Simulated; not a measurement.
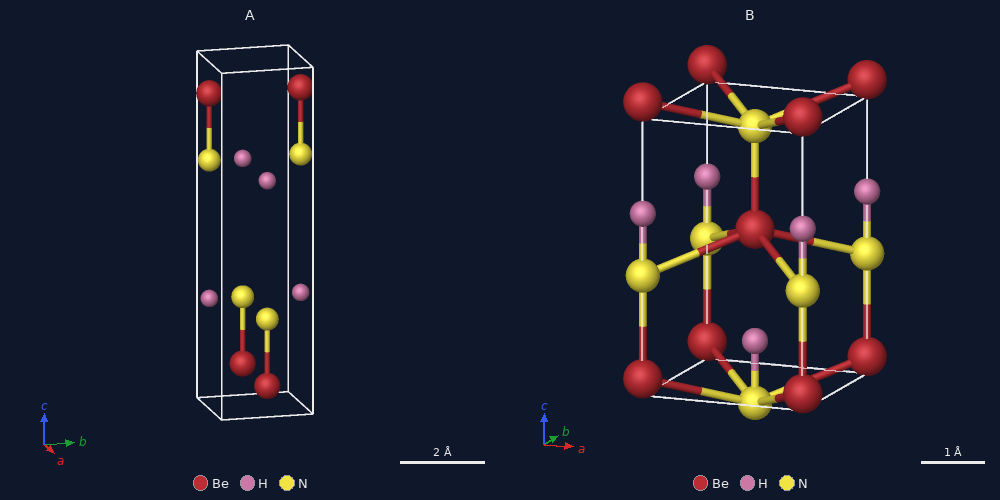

Two structures of BeHN, each relaxed to rest (conventional cells in solid outline, small ones repeated, not to one scale). Method: DFT PBE, scalar-relativistic, plane waves, PAW, without spin polarisation.

Question: Give the type and space group of each.

Answer: A: 6 atoms a cell on a primitive tetragonal lattice, P4/nmm. B: 6 atoms a cell on a body-centred tetragonal lattice, I4mm.

Question: A or B: which is lower in energy?

Answer: B is lower, by 1124 meV/atom at this level of theory (energies at zero smearing). Volumes: A 7.2, B 5.7 Å³/atom.

One or both may be structure types tried for this composition rather than known phases.

Time and hardware: of two timed runs behind this, the shorter took 3.8 s of wall time and the longer 2 min, on one thread of Arm Neoverse N1 (where recorded). Some shared hosts; development build.
